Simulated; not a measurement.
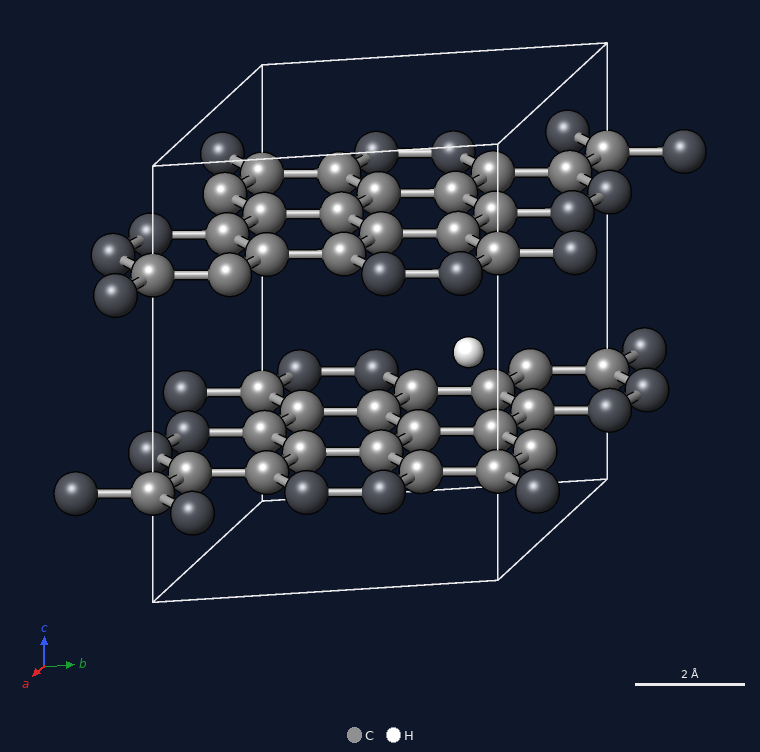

**Figure 1.** The starting structure (ball-and-stick view of the cell of the calculation, seen slightly off an axis; neighbours outside the cell are drawn fainter). An atom can appear more than once, as a periodic image.

## Geometry relaxation of C28H (part 1 of 3)

- system: C28H (defect cell, 29 atoms in the cell)
- method: DFT PBE, scalar-relativistic, plane waves, PAW, no spin polarisation

The structure derives from a Materials Project entry. It belongs to a series of runs on one base structure; here: H interstitial, charge +0, atoms relaxed.

### Input
```yaml
crystal:
  lattice:
    - [4.933065567, -4.2721600996, 0.0]
    - [-6.1663319588, -2.1360800497, 0.0]
    - [0.0, 0.0, -8.4654494173]
  atoms:
    - { symbol: C, position: [0.5714285714, 0.8571428571, 0.75] }
    - { symbol: C, position: [0.1428571429, 0.7142857143, 0.75] }
    - { symbol: C, position: [0.7142857143, 0.5714285714, 0.75] }
    - { symbol: C, position: [0.2857142857, 0.4285714286, 0.75] }
    - { symbol: C, position: [0.8571428571, 0.2857142857, 0.75] }
    - { symbol: C, position: [0.4285714286, 0.1428571429, 0.75] }
    - { symbol: C, position: [0.0, 0.0, 0.75] }
    - { symbol: C, position: [0.5714285714, 0.8571428571, 0.25] }
    - { symbol: C, position: [0.1428571429, 0.7142857143, 0.25] }
    - { symbol: C, position: [0.7142857143, 0.5714285714, 0.25] }
    - { symbol: C, position: [0.2857142857, 0.4285714286, 0.25] }
    - { symbol: C, position: [0.8571428571, 0.2857142857, 0.25] }
    - { symbol: C, position: [0.4285714286, 0.1428571429, 0.25] }
    - { symbol: C, position: [0.0, 0.0, 0.25] }
    - { symbol: C, position: [0.3333333333, 0.6666666667, 0.75] }
    - { symbol: C, position: [0.9047619048, 0.5238095238, 0.75] }
    - { symbol: C, position: [0.4761904762, 0.380952381, 0.75] }
    - { symbol: C, position: [0.0476190476, 0.2380952381, 0.75] }
    - { symbol: C, position: [0.619047619, 0.0952380952, 0.75] }
    - { symbol: C, position: [0.1904761905, 0.9523809524, 0.75] }
    - { symbol: C, position: [0.7619047619, 0.8095238095, 0.75] }
    - { symbol: C, position: [0.5238095238, 0.619047619, 0.25] }
    - { symbol: C, position: [0.0952380952, 0.4761904762, 0.25] }
    - { symbol: C, position: [0.6666666667, 0.3333333333, 0.25] }
    - { symbol: C, position: [0.2380952381, 0.1904761905, 0.25] }
    - { symbol: C, position: [0.8095238095, 0.0476190476, 0.25] }
    - { symbol: C, position: [0.380952381, 0.9047619048, 0.25] }
    - { symbol: C, position: [0.9523809524, 0.7619047619, 0.25] }
    - { symbol: H, position: [0.7639683897, 0.8403540659, 0.4762180757] }
basis:
  ecutwfc: 420
  xc_grid: 2
kpoints:
  mp_grid: { grid: [4, 4, 3], shift: [0.0, 0.0, 0.0] }
hamiltonian:
  xc: pbe
scf:
  occupations: { method: gaussian, width: 0.1 }
output:
  forces: true
  stress: false
  eigenvalues: true
relax:
  adjacent_minimum: "off"
  f_tol: 0.02
  max_steps: 60
```

Run on 4 threads of Arm Neoverse N1, 24 GiB of memory available, shared host.

Launched with:
```bash
dft run input.yaml --threads 4 --pin off --max-ram 10240MiB --backend cpu --events-out ev --progress --plain --runs-dir out
```

### What the program printed
```
Engine: dft, aarch64-unknown-linux-gnu
Pseudopotentials: kind: paw
Pseudopotential: C, paw, valence charge 4, recommended cutoff 420 eV (normal), C.paw
Pseudopotential: H, paw, valence charge 1, recommended cutoff 420 eV (normal), H.paw
Functional definition: PBE
  parameter kappa = 0.804
  parameter beta = 0.06672455060314922
  exchange = pbe_x(kappa = kappa, mu = beta*pi^2/3)
  correlation = pbe_c(beta = beta)
Crystal: 29 atoms, lattice volume = 312.214 Å³
Basis set: ecut = 420 eV, 6089 PW (Γ), exchange–correlation on 90×90×120 points (8 copies of the dense FFT grid, shifted against one another)
Bands: 86, of which v1, the nominal top of the filled ones, is band 57 counted from 1 (56 counted from 0)
Symmetry: 1 space group operations
Space group: P1 (ITA 1), of the structure as read, at distance tolerance 6.8e-5 Å
k-points: 26 of 48 (time reversal used)
Non-local potential: C, projectors of the file, l = 0: 2, l = 1: 2, l = 2: 1
Non-local potential: H, projectors of the file, l = 0: 2, l = 1: 1
PAW form: soft (Blöchl's): semilocal exchange-correlation on the pseudo side does not see the compensation charge
PAW one-centre angular grid: C, 110 points (default); XC on 64 Gauss nodes
PAW one-centre angular grid: H, 110 points (default); XC on 64 Gauss nodes
Initial density: superposition of atomic densities (neutral atoms: chi_scale 0, normalization atom), corrected by the library's trained network
Initial wavefunctions: pseudopotential atomic-orbital guess
Functional: x = pbe(κ = 0.804, μ = 0.2195149727645171), c = pbe(β = 0.06672455060314922)
SCF iter   1: F=—  HF=-7039.190196 eV  |F-HF|=—  |Δ(HF+E_count)|=         —  Δρ=5.49e-3  dr2=1.71e-1  ethr=1.77e-3  ⟨swp⟩=12.4  Hψ=14546  notcnv=0  defer=222
preconditioner: auto → LDOS  [metal: Δε(μ)=0.024 eV  Ē_g=15.162 eV  σ=0.100 eV  W_gap=0.14  n_scr=60 (ndim 8)  ℏωp=22.3 eV  f_vac=0.198  D(μ)=7.34/eV (n_scr^D=40)  β→1.0]
SCF iter   2: F=—  HF=-7039.168951 eV  |F-HF|=—  |Δ(HF+E_count)|=   2.12e-2  Δρ=3.46e-3  dr2=5.52e-2  ethr=1.51e-4  ⟨swp⟩=2.3  Hψ=3954  notcnv=0  defer=564
SCF iter   3: F=—  HF=-7039.170848 eV  |F-HF|=—  |Δ(HF+E_count)|=   1.90e-3  Δρ=2.81e-3  dr2=4.46e-2  ethr=4.89e-5  ⟨swp⟩=2.0  Hψ=2711  notcnv=0  defer=564
SCF iter   4: F=—  HF=-7039.168155 eV  |F-HF|=—  |Δ(HF+E_count)|=   2.69e-3  Δρ=2.40e-3  dr2=3.10e-2  ethr=3.95e-5  ⟨swp⟩=2.2  Hψ=2497  notcnv=0  defer=564
SCF iter   5: F=—  HF=-7039.165262 eV  |F-HF|=—  |Δ(HF+E_count)|=   2.89e-3  Δρ=1.95e-3  dr2=1.95e-2  ethr=2.74e-5  ⟨swp⟩=2.4  Hψ=2524  notcnv=0  defer=564
SCF iter   6: F=—  HF=-7039.162124 eV  |F-HF|=—  |Δ(HF+E_count)|=   3.14e-3  Δρ=1.26e-3  dr2=7.91e-3  ethr=1.72e-5  ⟨swp⟩=2.7  Hψ=2764  notcnv=0  defer=564
SCF iter   7: F=—  HF=-7039.161010 eV  |F-HF|=—  |Δ(HF+E_count)|=   1.11e-3  Δρ=5.49e-4  dr2=1.55e-3  ethr=7.00e-6  ⟨swp⟩=2.0  Hψ=2951  notcnv=0  defer=538
SCF iter   8: F=—  HF=-7039.161108 eV  |F-HF|=—  |Δ(HF+E_count)|=   9.74e-5  Δρ=2.73e-4  dr2=5.30e-4  ethr=1.37e-6  ⟨swp⟩=2.0  Hψ=2946  notcnv=0  defer=537
SCF iter   9: F=—  HF=-7039.161104 eV  |F-HF|=—  |Δ(HF+E_count)|=   3.97e-6  Δρ=1.48e-4  dr2=2.18e-4  ethr=4.69e-7  ⟨swp⟩=2.0  Hψ=2757  notcnv=0  defer=537
SCF iter  10: F=—  HF=-7039.161070 eV  |F-HF|=—  |Δ(HF+E_count)|=   3.40e-5  Δρ=9.90e-5  dr2=8.99e-5  ethr=1.93e-7  ⟨swp⟩=2.0  Hψ=2741  notcnv=0  defer=537
SCF iter  11: F=—  HF=-7039.161044 eV  |F-HF|=—  |Δ(HF+E_count)|=   2.55e-5  Δρ=5.19e-5  dr2=1.62e-5  ethr=7.96e-8  ⟨swp⟩=2.0  Hψ=2773  notcnv=0  defer=537
SCF iter  12: F=-7039.161045 eV  HF=-7039.161045 eV  |F-HF|=1.94e-8  |Δ(HF+E_count)|=   8.11e-7  Δρ=2.01e-5  dr2=1.73e-6  ethr=8.85e-9  ⟨swp⟩=17.6  Hψ=14480  notcnv=0
SCF 1 converged in 12 iterations: F = -7039.161045 eV  dr2 = 1.73e-6
  greatest PAW one-centre occupation: 0.674 electrons in one spin orbital (limit 2), on the C atom at site 20 (counted from 0), in its partial waves of l = 0
relax step   1: F+E_penalty+E_count = -7039.16104508 eV  Δ(F+E_penalty+E_count) = +0.000e0 eV  max|allowed force component| = 4.596e-1 eV/Å  Δτ_max = 0.0000 Å  (12 SCF iters, dr2 threshold 1.00e-5 eV, accepted)
Initial density: handed on by an earlier stage of this run
Initial wavefunctions: those handed on with the density
iter 1 solved again at ethr=7.23e-4 eV; its pass at ethr=3.10e-3 eV (dr2=8.17e-1 eV) is discarded
SCF iter   1: F=—  HF=-7039.479215 eV  |F-HF|=—  |Δ(HF+E_count)|=         —  Δρ=1.82e-2  dr2=8.10e-1  ethr=7.23e-4  ⟨swp⟩=1.0  Hψ=8123  notcnv=0  defer=584
preconditioner: auto → LDOS  [metal: Δε(μ)=0.040 eV  Ē_g=15.118 eV  σ=0.100 eV  W_gap=0.22  n_scr=60 (ndim 8)  ℏωp=22.3 eV  f_vac=0.205  D(μ)=7.96/eV (n_scr^D=52)  β→1.0]
SCF iter   2: F=—  HF=-7039.461571 eV  |F-HF|=—  |Δ(HF+E_count)|=   1.76e-2  Δρ=9.64e-3  dr2=7.92e-1  ethr=7.17e-4  ⟨swp⟩=3.8  Hψ=4370  notcnv=0  defer=584
SCF iter   3: F=—  HF=-7039.243834 eV  |F-HF|=—  |Δ(HF+E_count)|=   2.18e-1  Δρ=1.57e-3  dr2=7.35e-3  ethr=7.01e-4  ⟨swp⟩=2.0  Hψ=2777  notcnv=0  defer=584
SCF iter   4: F=—  HF=-7039.242736 eV  |F-HF|=—  |Δ(HF+E_count)|=   1.10e-3  Δρ=8.07e-4  dr2=3.99e-3  ethr=6.51e-6  ⟨swp⟩=2.0  Hψ=3512  notcnv=0  defer=584
SCF iter   5: F=—  HF=-7039.242463 eV  |F-HF|=—  |Δ(HF+E_count)|=   2.73e-4  Δρ=6.81e-4  dr2=2.73e-3  ethr=3.53e-6  ⟨swp⟩=2.0  Hψ=2451  notcnv=0  defer=584
SCF iter   6: F=—  HF=-7039.242317 eV  |F-HF|=—  |Δ(HF+E_count)|=   1.46e-4  Δρ=5.48e-4  dr2=1.67e-3  ethr=2.41e-6  ⟨swp⟩=1.5  Hψ=1666  notcnv=0  defer=584
SCF iter   7: F=—  HF=-7039.242126 eV  |F-HF|=—  |Δ(HF+E_count)|=   1.92e-4  Δρ=3.85e-4  dr2=7.31e-4  ethr=1.48e-6  ⟨swp⟩=2.3  Hψ=2179  notcnv=0  defer=584
SCF iter   8: F=—  HF=-7039.242045 eV  |F-HF|=—  |Δ(HF+E_count)|=   8.01e-5  Δρ=2.21e-4  dr2=2.47e-4  ethr=6.47e-7  ⟨swp⟩=2.0  Hψ=2658  notcnv=0  defer=584
SCF iter   9: F=—  HF=-7039.242017 eV  |F-HF|=—  |Δ(HF+E_count)|=   2.83e-5  Δρ=8.77e-5  dr2=3.89e-5  ethr=2.19e-7  ⟨swp⟩=2.0  Hψ=2831  notcnv=0  defer=584
SCF iter  10: F=-7039.242010 eV  HF=-7039.242018 eV  |F-HF|=7.91e-6  |Δ(HF+E_count)|=   1.04e-6  Δρ=4.24e-5  dr2=1.22e-5  ethr=1.17e-8  ⟨swp⟩=13.8  Hψ=12568  notcnv=0
SCF 2 converged in 10 iterations: F = -7039.242010 eV  dr2 = 1.22e-5
[... from here on the iterations of each SCF are left out, up to the last one ...]
relax step   2: F+E_penalty+E_count = -7039.24201025 eV  Δ(F+E_penalty+E_count) = -8.097e-2 eV  max|allowed force component| = 2.945e-1 eV/Å  Δτ_max = 0.1772 Å  (10 SCF iters, dr2 threshold 1.32e-5 eV, accepted)
preconditioner: auto → LDOS  [metal: Δε(μ)=0.019 eV  Ē_g=15.125 eV  σ=0.100 eV  W_gap=0.11  n_scr=60 (ndim 8)  ℏωp=22.3 eV  f_vac=0.205  D(μ)=7.57/eV (n_scr^D=52)  β→1.0]
SCF 3 converged in 10 iterations: F = -7039.331176 eV  dr2 = 2.19e-6
relax step   3: F+E_penalty+E_count = -7039.33117626 eV  Δ(F+E_penalty+E_count) = -8.917e-2 eV  max|allowed force component| = 6.917e-1 eV/Å  Δτ_max = 0.1999 Å  (10 SCF iters, dr2 threshold 5.42e-6 eV, accepted)
preconditioner: auto → LDOS  [metal: Δε(μ)=0.012 eV  Ē_g=15.139 eV  σ=0.100 eV  W_gap=0.07  n_scr=60 (ndim 8)  ℏωp=22.3 eV  f_vac=0.207  D(μ)=6.71/eV (n_scr^D=40)  β→1.0]
SCF 4 converged in 10 iterations: F = -7039.557338 eV  dr2 = 2.82e-5
relax step   4: F+E_penalty+E_count = -7039.55733809 eV  Δ(F+E_penalty+E_count) = -2.262e-1 eV  max|allowed force component| = 1.688e0 eV/Å  Δτ_max = 0.1949 Å  (10 SCF iters, dr2 threshold 1.00e-4 eV, accepted)
preconditioner: auto → LDOS  [metal: Δε(μ)=0.026 eV  Ē_g=15.168 eV  σ=0.100 eV  W_gap=0.15  n_scr=60 (ndim 8)  ℏωp=22.3 eV  f_vac=0.210  D(μ)=5.50/eV (n_scr^D=22)  β→1.0]
SCF 5 converged in 11 iterations: F = -7040.179813 eV  dr2 = 1.84e-5
relax step   5: F+E_penalty+E_count = -7040.17981265 eV  Δ(F+E_penalty+E_count) = -6.225e-1 eV  max|allowed force component| = 2.795e0 eV/Å  Δτ_max = 0.1949 Å  (11 SCF iters, dr2 threshold 1.00e-4 eV, accepted)
preconditioner: auto → LDOS  [metal: Δε(μ)=0.007 eV  Ē_g=15.213 eV  σ=0.100 eV  W_gap=0.04  n_scr=60 (ndim 8)  ℏωp=22.3 eV  f_vac=0.215  D(μ)=10.96/eV (n_scr^D=96)  β→1.0]
SCF 6 converged in 13 iterations: F = -7040.565927 eV  dr2 = 1.63e-5
relax step   6: F+E_penalty+E_count = -7040.56592669 eV  Δ(F+E_penalty+E_count) = -3.861e-1 eV  max|allowed force component| = 3.895e0 eV/Å  Δτ_max = 0.1948 Å  (13 SCF iters, dr2 threshold 1.00e-4 eV, accepted)
preconditioner: auto → LDOS  [metal: Δε(μ)=0.094 eV  Ē_g=15.189 eV  σ=0.100 eV  W_gap=0.49  n_scr=60 (ndim 8)  ℏωp=22.3 eV  f_vac=0.218  D(μ)=5.95/eV (n_scr^D=34)  β→1.0]
SCF 7 converged in 10 iterations: F = -7040.734192 eV  dr2 = 3.72e-5
relax step   7: F+E_penalty+E_count = -7040.73419211 eV  Δ(F+E_penalty+E_count) = -1.683e-1 eV  max|allowed force component| = 8.662e-1 eV/Å  Δτ_max = 0.0910 Å  (10 SCF iters, dr2 threshold 1.00e-4 eV, accepted)
preconditioner: auto → LDOS  [metal: Δε(μ)=0.093 eV  Ē_g=15.203 eV  σ=0.100 eV  W_gap=0.49  n_scr=60 (ndim 8)  ℏωp=22.3 eV  f_vac=0.218  D(μ)=7.31/eV (n_scr^D=40)  β→1.0]
SCF 8 converged in 7 iterations: F = -7040.766527 eV  dr2 = 3.73e-5
relax step   8: F+E_penalty+E_count = -7040.76652697 eV  Δ(F+E_penalty+E_count) = -3.233e-2 eV  max|allowed force component| = 2.941e-1 eV/Å  Δτ_max = 0.0952 Å  (7 SCF iters, dr2 threshold 4.69e-5 eV, accepted)
preconditioner: auto → LDOS  [metal: Δε(μ)=0.094 eV  Ē_g=15.200 eV  σ=0.100 eV  W_gap=0.49  n_scr=60 (ndim 8)  ℏωp=22.3 eV  f_vac=0.218  D(μ)=7.57/eV (n_scr^D=52)  β→1.0]
SCF 9 converged in 8 iterations: F = -7040.767934 eV  dr2 = 3.20e-6
relax step   9: F+E_penalty+E_count = -7040.76793442 eV  Δ(F+E_penalty+E_count) = -1.407e-3 eV  max|allowed force component| = 1.118e-1 eV/Å  Δτ_max = 0.0118 Å  (8 SCF iters, dr2 threshold 5.41e-6 eV, accepted)
preconditioner: auto → LDOS  [insulator: Δε(μ)=0.101 eV  Ē_g=15.199 eV  σ=0.100 eV  W_gap=0.52  n_scr=60 (ndim 8)  ℏωp=22.3 eV  f_vac=0.218  D(μ)=7.28/eV (n_scr^D=40)  ε∞_Penn≈3.2  β→1.0]
SCF 10 converged in 7 iterations: F = -7040.768542 eV  dr2 = 4.32e-7
  greatest PAW one-centre occupation: 0.674 electrons in one spin orbital (limit 2), on the C atom at site 19 (counted from 0), in its partial waves of l = 0
relax step  10: F+E_penalty+E_count = -7040.76854151 eV  Δ(F+E_penalty+E_count) = -6.071e-4 eV  max|allowed force component| = 1.684e-2 eV/Å  Δτ_max = 0.0040 Å  (7 SCF iters, dr2 threshold 1.44e-6 eV, accepted)
iter 1 solved again at ethr=3.88e-10 eV; its pass at ethr=3.10e-3 eV (dr2=4.38e-7 eV) is discarded
SCF iter   1: F=—  HF=-7040.768601 eV  |F-HF|=—  |Δ(HF+E_count)|=         —  Δρ=1.07e-5  dr2=4.37e-7  ethr=3.88e-10  ⟨swp⟩=2.0  Hψ=5502  notcnv=0
preconditioner: auto → LDOS  [insulator: Δε(μ)=0.100 eV  Ē_g=15.199 eV  σ=0.100 eV  W_gap=0.52  n_scr=60 (ndim 8)  ℏωp=22.3 eV  f_vac=0.218  D(μ)=7.34/eV (n_scr^D=40)  ε∞_Penn≈3.2  β→1.0]
SCF iter   2: F=—  HF=-7040.768542 eV  |F-HF|=—  |Δ(HF+E_count)|=   5.92e-5  Δρ=9.65e-6  dr2=5.30e-7  ethr=3.87e-10  ⟨swp⟩=3.0  Hψ=3563  notcnv=0
SCF iter   3: F=—  HF=-7040.768542 eV  |F-HF|=—  |Δ(HF+E_count)|=   3.79e-8  Δρ=7.20e-6  dr2=2.78e-7  ethr=3.87e-10  ⟨swp⟩=2.1  Hψ=2938  notcnv=0
SCF iter   4: F=—  HF=-7040.768542 eV  |F-HF|=—  |Δ(HF+E_count)|=   3.68e-8  Δρ=5.35e-6  dr2=1.21e-7  ethr=2.46e-10  ⟨swp⟩=2.0  Hψ=2609  notcnv=0
SCF iter   5: F=-7040.768542 eV  HF=-7040.768542 eV  |F-HF|=5.73e-9  |Δ(HF+E_count)|=   3.35e-8  Δρ=2.89e-6  dr2=2.98e-8  ethr=8.85e-11  ⟨swp⟩=5.0  Hψ=7741  notcnv=0
SCF 11 converged in 5 iterations: F = -7040.768542 eV  dr2 = 2.98e-8
relax step  11: F+E_penalty+E_count = -7040.76854169 eV  Δ(F+E_penalty+E_count) = -1.840e-7 eV  max|allowed force component| = 1.713e-2 eV/Å  Δτ_max = 0.0000 Å  (5 SCF iters, accepted)
```

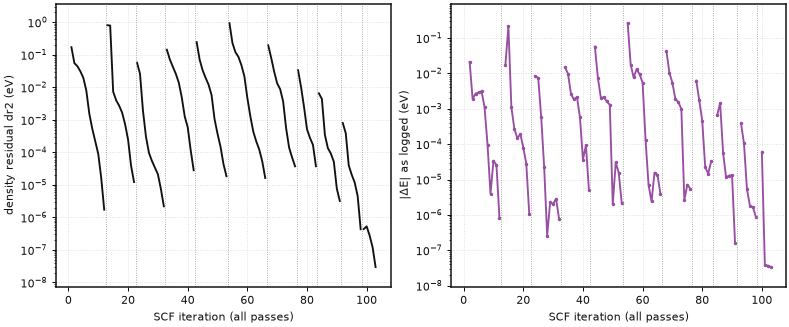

**Figure 2.** Convergence of the self-consistent field: density residual dr2 and size of the energy change against the SCF iteration. The dotted lines part the SCF passes of the relaxation: geometry steps, rejected trials and re-solves on a re-selected basis. The 11 passes take 5 to 13 iterations each, 103 in all.

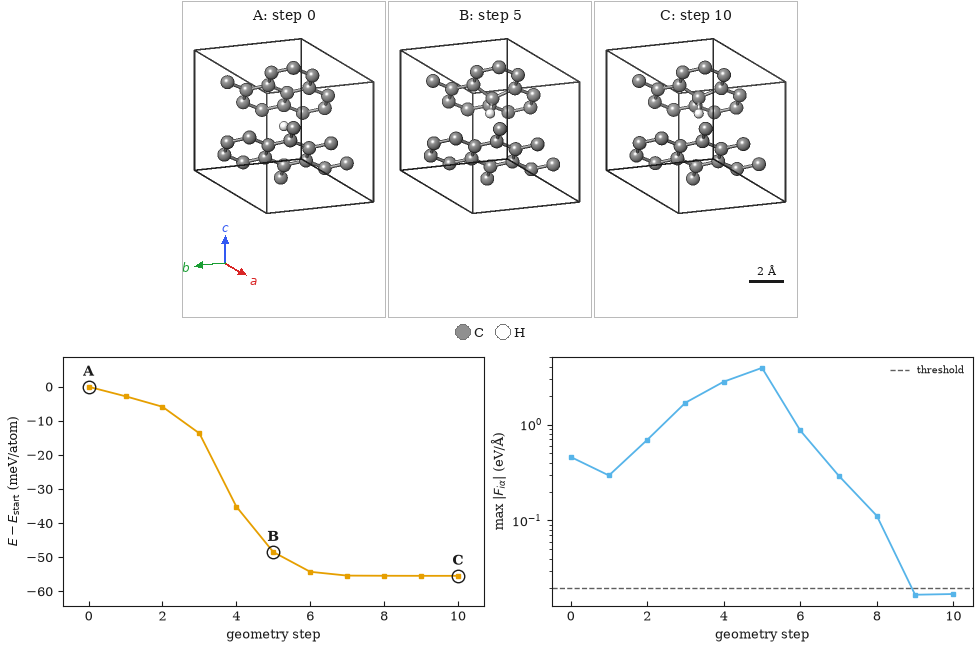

**Figure 3.** Frames of the relaxation (ball-and-stick view of the cell of the calculation (origin shifted), seen at an oblique angle) above the curves, on which the letters mark them (the first geometry is step 0 here and step 1 in the log).

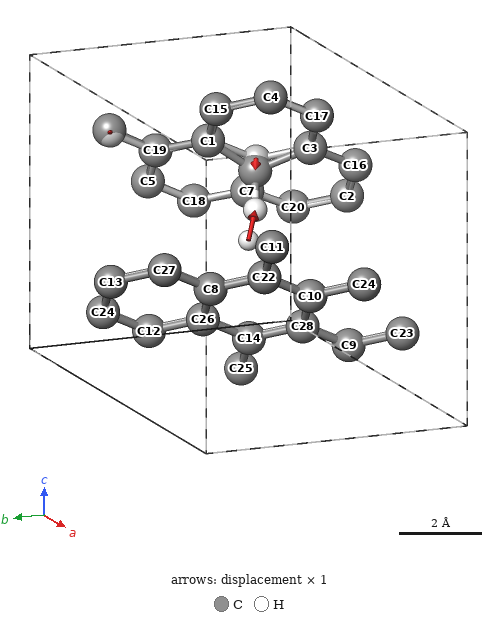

**Figure 4.** Start (faint) and end (solid) with the displacements as red arrows, at true length (ball-and-stick view of the cell of the calculation (origin shifted), seen at an oblique angle). The largest move is that of H29, 0.87 Å. Largest moves by element: H 0.87 Å, C 0.33 Å. The cell doesn't change. Among the contacts that change: C21–H29 2.326 → 1.129 Å, C1–C21 1.424 → 1.492 Å, C1–C15 1.424 → 1.407 Å, C2–C16 1.424 → 1.435 Å. New bonds form: C21–H29 (2.33 → 1.13 Å). Among the angles that change: C1–C21–C3 120.0° → 115.8°. The energy falls by 55.4 meV per atom in 10 geometry steps. Largest force component: 0.46 eV/Å at the start, 0.017 eV/Å at the end. (Atoms are counted from 1 in the order of the input.)
